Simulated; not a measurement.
# How the lattice of K takes up heat

K (space group Im3̄m, No. 229); a = 5.225 Å. The phonons behind the curve were computed with PBEsol by density-functional perturbation theory on 4 × 4 × 4 wavevectors (a plane-wave cutoff of 420 eV and 16 × 16 × 16 k-points).

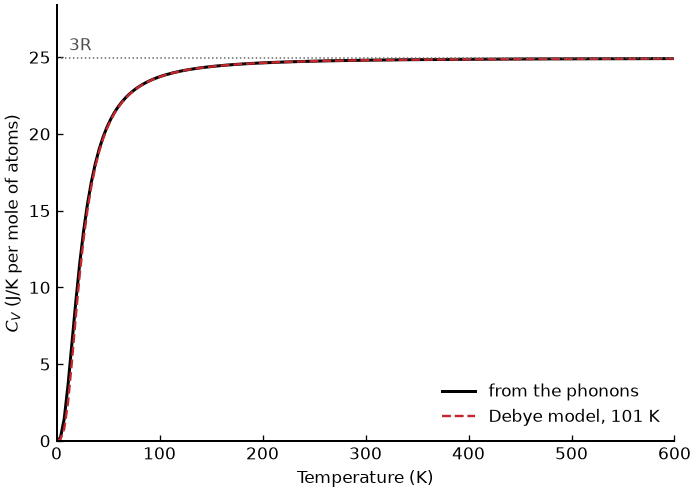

At 300 K the heat capacity is 24.8 J/K per mole of atoms, 99 % of the classical 3R = 24.9. Half of 3R is reached at 24 K and 90 % at 68 K. The highest phonon frequency is 78 cm⁻¹, which corresponds to 113 K: far below that temperature the stiffest modes are hardly excited. The dashed line is a Debye model with 101 K, taken from the second moment of the spectrum. It departs most near 15 K, where it is 1.2 J/K lower than the sum over the computed modes. All of this is harmonic, at constant volume.

The run (DFPT phonons, PBEsol, K, 1 atom, k-mesh 16×16×16, cutoff 420 eV, q-mesh 4×4×4) took 2.7 min on 4 threads of Arm Neoverse V2, shared host.
